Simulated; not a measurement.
# Thermal expansion of InAs

InAs, cubic, space group F4̄3m (No. 216), a = 6.026 Å. Computed with LDA phonons from the program in the quasi-harmonic approximation.

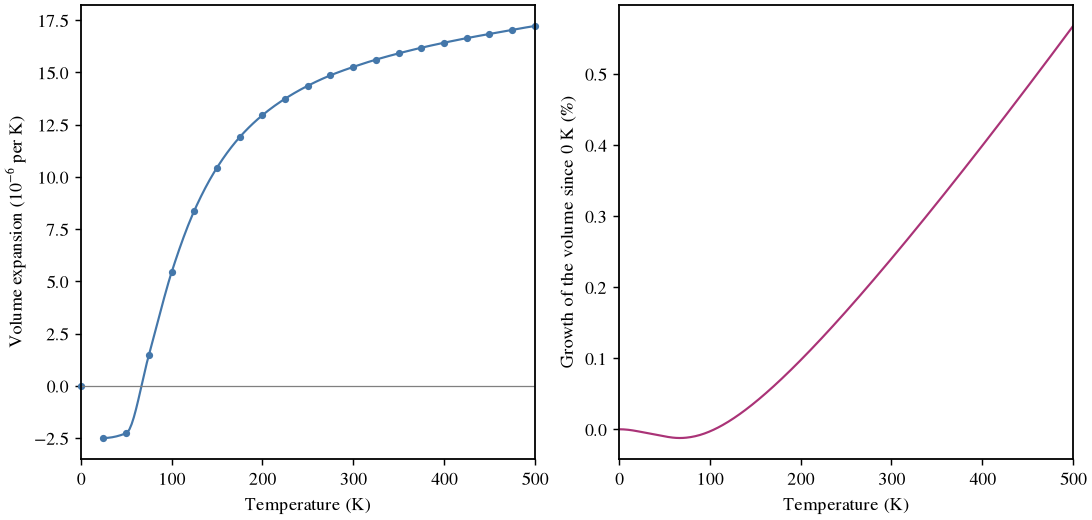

At 300 K the volume grows by 15.3 × 10⁻⁶ per kelvin, which is 5.1 × 10⁻⁶ for a length. Below about 70 K the coefficient is negative: there the crystal contracts as it warms. From 0 to 500 K the volume grows by 0.57 % in all. The quasi-harmonic approximation behind this lets the phonons depend on the volume and on nothing else, which fails near melting.

Run time: 4.7 min on 4 threads of Arm Neoverse V2, shared host (DFPT phonons, LDA, InAs, 2 atoms, k-mesh 12×12×12, cutoff 420 eV, q-mesh 4×4×4).
